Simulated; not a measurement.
# Density of states of TlCl by PBE and PBEsol

TlCl (space group Pm3̄m, No. 221), with a = 3.834 Å. The same cell was run with PBE and PBEsol. Each set counts from its own valence-band top. Curves are smoothed (Gaussian, σ = 0.1 eV).

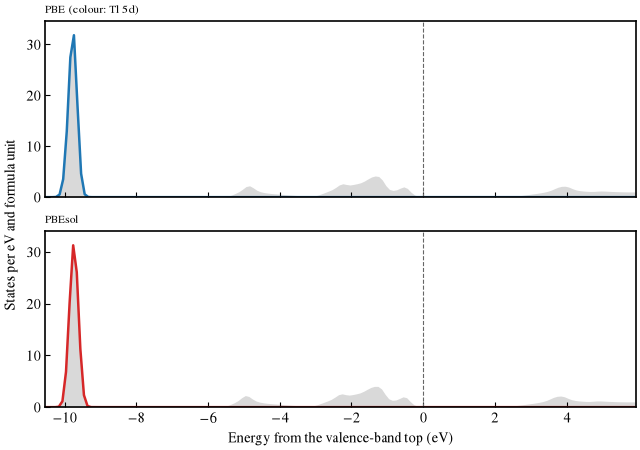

Means are taken over the group of filled bands that holds most of a shell.

| level | gap (eV) | mean energy of filled Tl 5d (eV) | mean energy of filled Cl 3s (eV) | mean energy of filled Cl 3p (eV) |
| --- | --- | --- | --- | --- |
| PBE | 2.08 | −9.77 | −13.49 | −1.81 |
| PBEsol | 1.93 | −9.74 | −13.47 | −1.83 |

The gap is 0.14 eV wider with PBE. The mean energies in the table differ by less than 0.1 eV.

Spin–orbit coupling is left out. It splits the 6p states of Tl by over 1 eV, which narrows such gaps, often by several tenths of an eV. The Tl 5d level splits in two as well.

Unless a measurement is named, the values are calculated.

What the underlying runs cost (SCF, bands and DOS, TlCl, 2 atoms, k-mesh 8×8×8, cutoff 420 eV, dense mesh 12×12×12), all on 4 threads of Arm Neoverse V2, shared host:

| level | wall time |
| --- | --- |
| PBE | 2.3 s |
| PBEsol | 1.8 s |
